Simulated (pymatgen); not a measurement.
# SrMn₂P₂: powder lines when the lattice is scaled

SrMn₂P₂, trigonal, space group P3̄m1 (No. 164), a = 3.852 Å and c = 7.126 Å (computed by DFT). Kinematic patterns for Mo Kα₁ radiation (0.7093 Å), computed for this cell and for copies with all axes scaled by +0.5 % and +2.0 %.

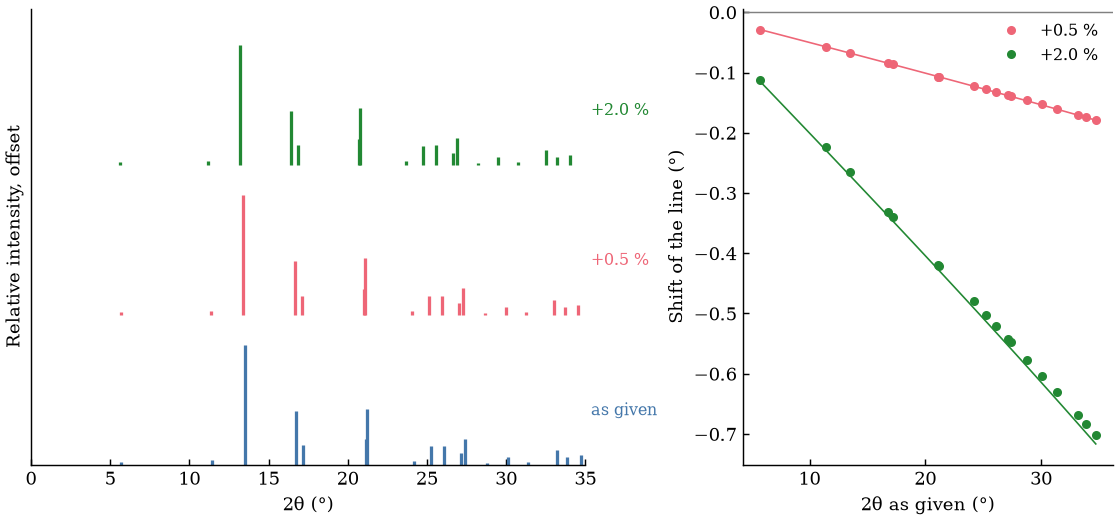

When every axis grows by 2.0 %, (001) at 5.71° moves by −0.11° and (122) at 34.72° by −0.70°. Differentiating Bragg's law gives Δ(2θ) = −2 tan θ · Δd/d (the curves on the right), so the same strain shifts lines at high angles most. That's why lattice constants are best taken from them.

Measured cost of the runs behind these results (pymatgen, X-ray powder pattern, SrMn2P2): 3 runs, 1.8 to 1.9 s each, on 1 thread of Intel Xeon Platinum 8259CL at 2.50GHz (Skylake/Cascade Lake), shared host.
